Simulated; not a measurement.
HfOs

Input

```
crystal:
  lattice:
    - [3.22405648049, 0.0, 0.0]
    - [0.0, 3.22405648049, 0.0]
    - [0.0, 0.0, 3.22405648049]
  atoms:
    - { symbol: Hf, position: [0.0, 0.0, 0.0] }
    - { symbol: Os, position: [0.5, 0.5, 0.5] }
kpoints:
  mp_grid: { grid: [14, 14, 14] }
scf:
  occupations: { method: fermi_dirac, width: 0.08 }
hamiltonian:
  xc: pbesol
  pseudopotentials: { kind: paw }
relax:
  f_tol: 0.002
  max_steps: 80
  cell: { p_target: 2 }
output:
  forces: true
  stress: true
  write_density: true
  write_potential: true
  elf: true
  volumetric_format: npy
```

Launched as:

```sh
dft run input.yaml --threads 1 --pin off --max-ram 2048MiB --backend cpu --events-out ev --progress --plain --runs-dir out
```

Below, planes, directions and counts refer to the conventional cell (a = 3.22 Å, b = 3.22 Å, c = 3.22 Å, α = 90.00°, β = 90.00°, γ = 90.00°).

The fields are those of the run's last geometry, not of the input's.

Space group Pm-3m; computed pressure about 2 GPa in this cell; computed without spin polarisation.

Computed with DFT, PBEsol, PAW with the program's default frozen-core files, scalar-relativistic; relaxation of cell and atoms.

What will maps of the valence pseudo-density and electron localisation function show?

Hf–Os (2.78 Å): ρ is about 0.36 e/Å³ halfway; the ELF is about 0.30 at the midpoint.

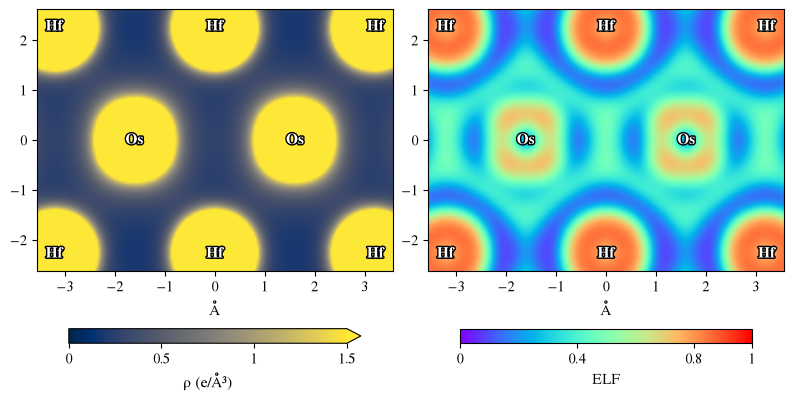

Computed valence pseudo-density and electron localisation function on the (011̄) plane of the conventional cell, in this order. 

Cost: the PBEsol relaxation behind this (2 atoms in its input) took 16 s of wall time on one thread of Intel Xeon 6975P-C (Granite Rapids), with a peak memory of 0.47 GiB. The host was shared, so the time is rough. The program was a development build.
